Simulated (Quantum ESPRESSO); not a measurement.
# Band extrema and thermoelectric coefficients of K2Se, part 3 of 4

Wanted: the gap, valleys, effective masses and constant-relaxation-time transport of K2Se.

Quantum ESPRESSO 7.5; DFT LDA, scalar-relativistic, plane waves, GBRV ultrasoft pseudopotentials.

So far, gap on the ground-state mesh (eV): step 2 (a first look on a coarse mesh) 1.89; step 3 (relaxation) 2.11. The relaxed cell has a = 7.407 Å (conventional setting).

### Step 6. Bands along a path

The levels are followed along a path through the zone.

A path through the symmetry points, for the eye.

Contents of bands.in:

```
 &control
  verbosity = 'high'
    calculation='bands',
    prefix='x',
    outdir='./tmp',
    pseudo_dir='./pseudo',
 /
 &system
  nbnd = 21
    ibrav=0,
    nat=3,
    ntyp=2,
    ecutwfc=40.0,
    ecutrho=240.0,
    occupations='fixed',
 /
 &electrons
  diago_full_acc = .true.
  diago_thr_init = 1.0d-9
    conv_thr=1.0d-12,
    mixing_beta=0.7,
    electron_maxstep=100,
 /
ATOMIC_SPECIES
 K      39.0983  K.upf
 Se     78.9710  Se.upf
CELL_PARAMETERS angstrom
     0.000000000    3.703401391    3.703401391
     3.703401391    0.000000000    3.703401391
     3.703401391    3.703401391    0.000000000
ATOMIC_POSITIONS crystal
 K      0.250000000   0.250000000   0.250000000
 K      0.750000000   0.750000000   0.750000000
 Se     0.000000000   0.000000000   0.000000000
K_POINTS crystal
 50
   0.000000000  0.000000000  0.000000000 1
   0.062500000  0.000000000  0.062500000 1
   0.125000000  0.000000000  0.125000000 1
   0.187500000  0.000000000  0.187500000 1
   0.250000000  0.000000000  0.250000000 1
   0.312500000  0.000000000  0.312500000 1
   0.375000000  0.000000000  0.375000000 1
   0.437500000  0.000000000  0.437500000 1
      [... 42 more points cut here ...]
```

Command:

```
$ OMP_NUM_THREADS=1 mpirun -n 4 pw.x -nk 4 -in bands.in > bands.out
```

Log:

```text
[banners, grids, parts of the stress and lines that vanish by symmetry left out]
[banner, memory and clock lines left out]
Program PWSCF v.7.5

     Atomic positions and unit cell read from directory:
     ./tmp/x.save/

     Message from routine setup:
     using ibrav=0 with symmetry is DISCOURAGED, use correct ibrav instead

     G-vector sticks info

     bravais-lattice index     =            0
     lattice parameter (alat)  =       9.8973  a.u.
     unit-cell volume          =     685.5339 (a.u.)^3
     number of atoms/cell      =            3
     number of atomic types    =            2
     number of electrons       =        24.00
     number of Kohn-Sham states=           21
     kinetic-energy cutoff     =      40.0000  Ry
     charge density cutoff     =     240.0000  Ry
     Exchange-correlation= SLA  PZ   NOGX NOGC
                           (   1   1   0   0   0   0   0)

     celldm(1)=   9.897253  celldm(2)=   0.000000  celldm(3)=   0.000000
     celldm(4)=   0.000000  celldm(5)=   0.000000  celldm(6)=   0.000000

     crystal axes: (cart. coord. in units of alat)
               a(1) = (   0.000000   0.707107   0.707107 )
               a(2) = (   0.707107   0.000000   0.707107 )
               a(3) = (   0.707107   0.707107   0.000000 )

     reciprocal axes: (cart. coord. in units 2 pi/alat)
               b(1) = ( -0.707107  0.707107  0.707107 )
               b(2) = (  0.707107 -0.707107  0.707107 )
               b(3) = (  0.707107  0.707107 -0.707107 )

     PseudoPot. # 1 for K  read from file:
     ./pseudo/K.upf
     Pseudo is Ultrasoft + core correction, Zval =  9.0
     Using radial grid of  841 points,  6 beta functions with:
                l(1) =   0
                l(2) =   0
                l(3) =   1
                l(4) =   1
                l(5) =   2
                l(6) =   2
     Q(r) pseudized with  6 coefficients,  rinner =    1.500   1.500   1.500
                                                       1.500   1.500

     PseudoPot. # 2 for Se read from file:
     ./pseudo/Se.upf
     Pseudo is Ultrasoft + core correction, Zval =  6.0
     Using radial grid of  877 points,  6 beta functions with:
                l(1) =   0
                l(2) =   0
                l(3) =   1
                l(4) =   1
                l(5) =   2
                l(6) =   2
     Q(r) pseudized with  8 coefficients,  rinner =    1.300   1.300   1.300
                                                       1.300   1.300

     atomic species   valence    mass     pseudopotential
     K                 9.00    39.09830     K ( 1.00)
     Se                6.00    78.97100     Se( 1.00)

     48 Sym. Ops., with inversion, found

   Cartesian axes

     site n.     atom                  positions (alat units)
         1        K      tau(   1) = (   0.3535534   0.3535534   0.3535534  )
         2        K      tau(   2) = (   1.0606602   1.0606602   1.0606602  )
         3        Se     tau(   3) = (   0.0000000   0.0000000   0.0000000  )

   Crystallographic axes

     site n.     atom                  positions (cryst. coord.)
         1        K      tau(   1) = (  0.2500000  0.2500000  0.2500000  )
         2        K      tau(   2) = (  0.7500000  0.7500000  0.7500000  )
         3        Se     tau(   3) = (  0.0000000  0.0000000  0.0000000  )

     number of k points=    50
                       cart. coord. in units 2pi/alat
        k(    1) = (   0.0000000   0.0000000   0.0000000), wk =   0.0400000
        k(    2) = (   0.0000000   0.0883883   0.0000000), wk =   0.0400000
        k(    3) = (   0.0000000   0.1767767   0.0000000), wk =   0.0400000
        [... further k-points left out ...]
        [...]

                       cryst. coord.
        k(    1) = (   0.0000000   0.0000000   0.0000000), wk =   0.0400000
        k(    2) = (   0.0625000   0.0000000   0.0625000), wk =   0.0400000
        k(    3) = (   0.1250000   0.0000000   0.1250000), wk =   0.0400000
        [... further k-points left out ...]
        [...]

     Dense  grid:    43143 G-vectors     FFT dimensions: (  50,  50,  50)

     Smooth grid:    23409 G-vectors     FFT dimensions: (  40,  40,  40)

     Dynamical RAM for                 wfc:       0.94 MB

     Dynamical RAM for     wfc (w. buffer):       0.94 MB

     Dynamical RAM for           str. fact:       1.32 MB

     Dynamical RAM for           local pot:       0.00 MB

     Dynamical RAM for          nlocal pot:       2.41 MB

     Dynamical RAM for                qrad:       2.49 MB

     Dynamical RAM for          rho,v,vnew:       4.84 MB

     Dynamical RAM for           G-vectors:       2.65 MB

     Dynamical RAM for          h,s,v(r/c):       0.08 MB

     Dynamical RAM for          <psi|beta>:       0.02 MB

     Dynamical RAM for                 psi:       1.88 MB

     Dynamical RAM for                hpsi:       1.88 MB

     Dynamical RAM for                spsi:       1.88 MB

     Dynamical RAM for      wfcinit/wfcrot:       1.89 MB

     Dynamical RAM for           addusdens:      31.43 MB

     The potential is recalculated from file :
     ./tmp/x.save/charge-density

     Starting wfcs are   20 randomized atomic wfcs +    1 random wfcs

     Band Structure Calculation
     Davidson diagonalization with overlap

     Computing kpt #:     1  of    13 on this pool

     Computing kpt #:     2  of    13 on this pool

     Computing kpt #:     3  of    13 on this pool

     Computing kpt #:     4  of    13 on this pool

     Computing kpt #:     5  of    13 on this pool

     Computing kpt #:     6  of    13 on this pool

     Computing kpt #:     7  of    13 on this pool

     Computing kpt #:     8  of    13 on this pool

     Computing kpt #:     9  of    13 on this pool

     Computing kpt #:    10  of    13 on this pool

     Computing kpt #:    11  of    13 on this pool

     Computing kpt #:    12  of    13 on this pool

     Computing kpt #:    13  of    13 on this pool

     ethr =  1.00E-09,  avg # of iterations = 90.4

     End of band structure calculation

          k = 0.0000 0.0000 0.0000 (  2891 PWs)   bands (ev):

   -26.0806 -25.9902  -9.8866  -9.8866  -9.8866  -9.6293  -9.6293  -9.6293
    -7.4448   2.4954   2.4954   2.4954   4.8546   7.8964   7.8964  10.2524
    10.2524  10.2524  10.8191  10.8191  10.8191

          k = 0.0000 0.0884 0.0000 (  2906 PWs)   bands (ev):

   -26.0794 -25.9913  -9.8894  -9.8894  -9.8744  -9.6537  -9.6281  -9.6281
    -7.4287   2.4347   2.5055   2.5055   4.9918   7.8741   7.9272  10.1863
    10.2186  10.2186  10.6147  10.8565  10.8565

     [... levels at further k-points left out ...]

     [... levels at further points cut ...]
          k = 0.0000 0.7071 0.0000 (  2954 PWs)   bands (ev):

   -26.0486 -26.0186 -10.1695  -9.9597  -9.9597  -9.5880  -9.5880  -9.5546
    -7.1096   1.8089   2.7446   2.7446   5.9177   7.6571   9.0430   9.6242
    10.0677  10.0677  10.4206  10.6607  10.6607

     XML data file, pseudopotentials, collected wavefunctions
```

Elapsed: 26 s, on 4 MPI ranks of Arm Neoverse V2, shared host; peak memory 0.09 GiB; 1.8 min of CPU time.

Electronic bands along the path, in eV, zero at the Fermi or highest occupied level of the dense run; v1 is the highest filled band, c1 the lowest empty one:

| point | v3 | v2 | v1 | c1 | c2 | c3 | c4 |
| --- | --- | --- | --- | --- | --- | --- | --- |
| Γ | -0.25 | -0.25 | -0.25 | 2.11 | 5.15 | 5.15 | 7.51 |
| X | -0.94 | 0.00 | 0.00 | 3.17 | 4.91 | 6.30 | 6.88 |
| U | -0.70 | -0.27 | -0.02 | 3.43 | 5.17 | 6.33 | 6.41 |
| jump to K | -0.70 | -0.27 | -0.02 | 3.43 | 5.17 | 6.33 | 6.41 |
| Γ | -0.25 | -0.25 | -0.25 | 2.11 | 5.15 | 5.15 | 7.51 |
| L | -0.78 | -0.09 | -0.09 | 4.67 | 4.70 | 5.49 | 5.49 |
| W | -0.49 | -0.49 | -0.02 | 3.41 | 5.57 | 5.57 | 6.40 |
| X | -0.94 | 0.00 | 0.00 | 3.17 | 4.91 | 6.30 | 6.88 |

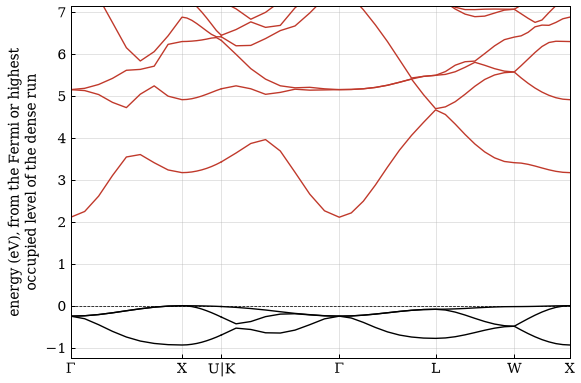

Electronic bands along the path; lines of filled and empty bands in two colours.

The path shows an indirect gap of 2.11 eV (valence top at X, conduction bottom at Γ). The least direct gap is 2.36 eV.

### Step 7. Curvature at the band edges

Central differences along 13 directions give the curvature at each extremum. Two step lengths are used, which the caption names.

bands.in: that of step 6 with these lines changed.

```diff
@@ -35,11 +35,11 @@
 K_POINTS crystal
- 50
+ 106
    0.000000000  0.000000000  0.000000000 1
-   0.062500000  0.000000000  0.062500000 1
-   0.125000000  0.000000000  0.125000000 1
-   0.187500000  0.000000000  0.187500000 1
-   0.250000000  0.000000000  0.250000000 1
-   0.312500000  0.000000000  0.312500000 1
-   0.375000000  0.000000000  0.375000000 1
-   0.437500000  0.000000000  0.437500000 1
-      [... 42 more points cut here ...]
+   0.000000000  0.004715317  0.004715317 1
+   0.004715317  0.000000000  0.004715317 1
+   0.004715317  0.004715317  0.000000000 1
+   0.003334233  0.003334233  0.006668465 1
+  -0.003334233  0.003334233  0.000000000 1
+   0.003334233  0.006668465  0.003334233 1
+  -0.003334233  0.000000000  0.003334233 1
+      [... 98 more points cut here ...]
```

Log:

```text
[banners, grids, parts of the stress and lines that vanish by symmetry left out]
[banner, memory and clock lines left out]
Program PWSCF v.7.5

     Atomic positions and unit cell read from directory:
     ./tmp/x.save/

     Message from routine setup:
     using ibrav=0 with symmetry is DISCOURAGED, use correct ibrav instead

     G-vector sticks info

     bravais-lattice index     =            0
     lattice parameter (alat)  =       9.8973  a.u.
     unit-cell volume          =     685.5339 (a.u.)^3
     number of atoms/cell      =            3
     number of atomic types    =            2
     number of electrons       =        24.00
     number of Kohn-Sham states=           21
     kinetic-energy cutoff     =      40.0000  Ry
     charge density cutoff     =     240.0000  Ry
     Exchange-correlation= SLA  PZ   NOGX NOGC
                           (   1   1   0   0   0   0   0)

     celldm(1)=   9.897253  celldm(2)=   0.000000  celldm(3)=   0.000000
     celldm(4)=   0.000000  celldm(5)=   0.000000  celldm(6)=   0.000000

     crystal axes: (cart. coord. in units of alat)
               a(1) = (   0.000000   0.707107   0.707107 )
               a(2) = (   0.707107   0.000000   0.707107 )
               a(3) = (   0.707107   0.707107   0.000000 )

     reciprocal axes: (cart. coord. in units 2 pi/alat)
               b(1) = ( -0.707107  0.707107  0.707107 )
               b(2) = (  0.707107 -0.707107  0.707107 )
               b(3) = (  0.707107  0.707107 -0.707107 )

     PseudoPot. # 1 for K  read from file:
     ./pseudo/K.upf
     Pseudo is Ultrasoft + core correction, Zval =  9.0
     Using radial grid of  841 points,  6 beta functions with:
                l(1) =   0
                l(2) =   0
                l(3) =   1
                l(4) =   1
                l(5) =   2
                l(6) =   2
     Q(r) pseudized with  6 coefficients,  rinner =    1.500   1.500   1.500
                                                       1.500   1.500

     PseudoPot. # 2 for Se read from file:
     ./pseudo/Se.upf
     Pseudo is Ultrasoft + core correction, Zval =  6.0
     Using radial grid of  877 points,  6 beta functions with:
                l(1) =   0
                l(2) =   0
                l(3) =   1
                l(4) =   1
                l(5) =   2
                l(6) =   2
     Q(r) pseudized with  8 coefficients,  rinner =    1.300   1.300   1.300
                                                       1.300   1.300

     atomic species   valence    mass     pseudopotential
     K                 9.00    39.09830     K ( 1.00)
     Se                6.00    78.97100     Se( 1.00)

     48 Sym. Ops., with inversion, found

   Cartesian axes

     site n.     atom                  positions (alat units)
         1        K      tau(   1) = (   0.3535534   0.3535534   0.3535534  )
         2        K      tau(   2) = (   1.0606602   1.0606602   1.0606602  )
         3        Se     tau(   3) = (   0.0000000   0.0000000   0.0000000  )

   Crystallographic axes

     site n.     atom                  positions (cryst. coord.)
         1        K      tau(   1) = (  0.2500000  0.2500000  0.2500000  )
         2        K      tau(   2) = (  0.7500000  0.7500000  0.7500000  )
         3        Se     tau(   3) = (  0.0000000  0.0000000  0.0000000  )

     number of k points=   106
                       cart. coord. in units 2pi/alat
        k(    1) = (   0.0000000   0.0000000   0.0000000), wk =   0.0188679
        k(    2) = (   0.0066685   0.0000000  -0.0000000), wk =   0.0188679
        k(    3) = (   0.0000000   0.0066685  -0.0000000), wk =   0.0188679
        [... further k-points left out ...]
        [...]

                       cryst. coord.
        k(    1) = (   0.0000000   0.0000000   0.0000000), wk =   0.0188679
        k(    2) = (   0.0000000   0.0047153   0.0047153), wk =   0.0188679
        k(    3) = (   0.0047153   0.0000000   0.0047153), wk =   0.0188679
        [... further k-points left out ...]
        [...]

     Dense  grid:    43143 G-vectors     FFT dimensions: (  50,  50,  50)

     Smooth grid:    23409 G-vectors     FFT dimensions: (  40,  40,  40)

     Dynamical RAM for                 wfc:       0.94 MB

     Dynamical RAM for     wfc (w. buffer):       0.94 MB

     Dynamical RAM for           str. fact:       1.32 MB

     Dynamical RAM for           local pot:       0.00 MB

     Dynamical RAM for          nlocal pot:       2.41 MB

     Dynamical RAM for                qrad:       2.49 MB

     Dynamical RAM for          rho,v,vnew:       4.84 MB

     Dynamical RAM for           G-vectors:       2.65 MB

     Dynamical RAM for          h,s,v(r/c):       0.08 MB

     Dynamical RAM for          <psi|beta>:       0.02 MB

     Dynamical RAM for                 psi:       1.88 MB

     Dynamical RAM for                hpsi:       1.88 MB

     Dynamical RAM for                spsi:       1.88 MB

     Dynamical RAM for      wfcinit/wfcrot:       1.89 MB

     Dynamical RAM for           addusdens:      31.43 MB

     The potential is recalculated from file :
     ./tmp/x.save/charge-density

     Starting wfcs are   20 randomized atomic wfcs +    1 random wfcs

     Band Structure Calculation
     Davidson diagonalization with overlap

     Computing kpt #:     1  of    27 on this pool

     Computing kpt #:     2  of    27 on this pool

     Computing kpt #:     3  of    27 on this pool

     Computing kpt #:     4  of    27 on this pool

     Computing kpt #:     5  of    27 on this pool

     Computing kpt #:     6  of    27 on this pool

     Computing kpt #:     7  of    27 on this pool

     Computing kpt #:     8  of    27 on this pool

     Computing kpt #:     9  of    27 on this pool

     Computing kpt #:    10  of    27 on this pool

     Computing kpt #:    11  of    27 on this pool

     Computing kpt #:    12  of    27 on this pool

     Computing kpt #:    13  of    27 on this pool

     Computing kpt #:    14  of    27 on this pool

[...]
Computing kpt #:    21  of    27 on this pool

     Computing kpt #:    22  of    27 on this pool

     Computing kpt #:    23  of    27 on this pool

     Computing kpt #:    24  of    27 on this pool

     Computing kpt #:    25  of    27 on this pool

     Computing kpt #:    26  of    27 on this pool

     Computing kpt #:    27  of    27 on this pool

     ethr =  1.00E-09,  avg # of iterations = 83.3

     End of band structure calculation

          k = 0.0000 0.0000 0.0000 (  2891 PWs)   bands (ev):

   -26.0806 -25.9902  -9.8866  -9.8866  -9.8866  -9.6293  -9.6293  -9.6293
    -7.4448   2.4954   2.4954   2.4954   4.8546   7.8964   7.8964  10.2524
    10.2524  10.2524  10.8191  10.8191  10.8191

          k = 0.0067 0.0000-0.0000 (  2891 PWs)   bands (ev):

   -26.0806 -25.9902  -9.8866  -9.8866  -9.8865  -9.6294  -9.6293  -9.6293
    -7.4447   2.4950   2.4955   2.4955   4.8554   7.8963   7.8966  10.2520
    10.2522  10.2522  10.8178  10.8193  10.8193

     [... levels at further k-points left out ...]

     [... levels at further points cut ...]
          k =-0.6686-0.0385-0.0385 (  2925 PWs)   bands (ev):

   -26.0484 -26.0188 -10.1645  -9.9574  -9.9564  -9.5909  -9.5902  -9.5571
    -7.1113   1.8229   2.7275   2.7422   5.9424   7.6903   9.0361   9.4675
     9.9990  10.0678  10.4796  10.6765  10.7577

     XML data file, pseudopotentials, collected wavefunctions
```

Elapsed: 51 s, on 4 MPI ranks; peak memory 0.09 GiB; 3.4 min of CPU time.

This step gave:

- gap: 2.11 eV
- least direct gap at the extrema: 2.359 eV

Principal masses from central differences at 0.008 and 0.03 1/Å; none where several bands meet, where no mass tensor could be fitted or where the gap at the point is too small for a parabola; 0.04 and 0.08 1/Å away from Γ, extrapolated to zero step, since the plane-wave count jumps with k. Band extrema:

```csv
band,point,k1,k2,k3,valleys in the zone,degeneracy,E - E_VBM (eV),direct gap there (eV),m1 (m_e),m2 (m_e),m3 (m_e),DOS mass of one valley (m_e),conductivity mass (m_e),non-parabolicity (1/eV)
conduction,Γ,0,0,0,1,1,2.11,2.359,0.301,0.301,0.301,0.301,0.301,-
valence,X,0,0.5,0.5,3,2,0,3.173,-,-,-,-,-,-
```

Cartesian directions of the cell. Directional masses, by row:

| band | point | branch from the edge | offset from the edge (eV) | m along 100 (m_e) | m along 010 (m_e) | m along 001 (m_e) | m along 110 (m_e) | m along 101 (m_e) | m along 011 (m_e) | m along 111 (m_e) |
| --- | --- | --- | --- | --- | --- | --- | --- | --- | --- | --- |
| conduction | Γ | 1 | 0 | 0.301 | 0.301 | 0.301 | 0.301 | 0.301 | 0.301 | 0.301 |
| valence | X | 1 | 0 | 4.84 | 13.2 | 13.2 | 7.03 | 7.03 | 22.2 | 10.1 |
| valence | X | 2 | 0 | 4.84 | 1.07 | 1.07 | 1.76 | 1.76 | 1.04 | 1.41 |

The band alignment (eV, zero at the valence-band maximum):

```
              energy (eV)
conduction Γ         2.11
   valence X         0.00
   valence X         0.00
```

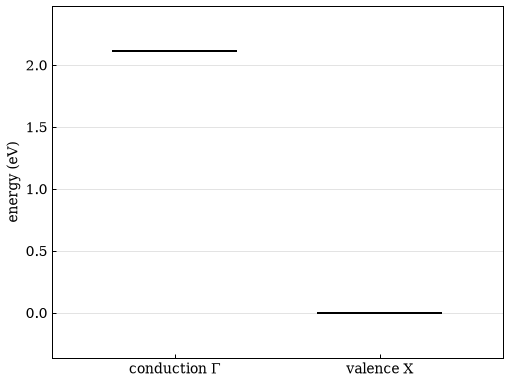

Band alignment.

The refined gap is 2.110 eV, within a few meV of the value on the ground-state mesh.

(Continued in part 4 of 4.)

[Launcher and loader lines and one remark on files are left out of these logs.]

[Logs are printed without paths, hosts, clocks, repeated set-up lines and the standing remarks that a program may print on its own settings, such as how far it seeks lower states.]

[Hosts, paths, dates, database ids (printed as entryN), source tags and the programs' standing remarks are cut or masked in the printed files.]
